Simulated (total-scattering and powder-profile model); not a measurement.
# How far must one measure? G(r) of SiS₂ and the range of Q

SiS₂ in the orthorhombic space group Ibam; a = 5.564 Å, b = 9.545 Å and c = 5.552 Å. G(r) was computed from the structure for X-rays, with the data cut at Q = 12, 16 and 30 Å⁻¹.

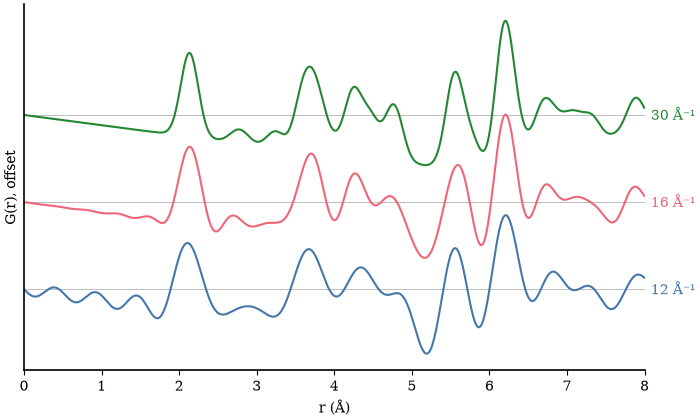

Two distances can be told apart only if they differ by about π/Q_max, which is 0.26 Å at 12 Å⁻¹ and 0.10 Å at 30 Å⁻¹. Thermal motion sets another limit: the pairs at the first distance alone give a peak about 0.27 Å wide, however far the data go. The cut also leaves ripples around every peak, with a period of about 2π/Q_max, 0.52 Å in the lowest curve. They are no distances, though they look like small peaks.
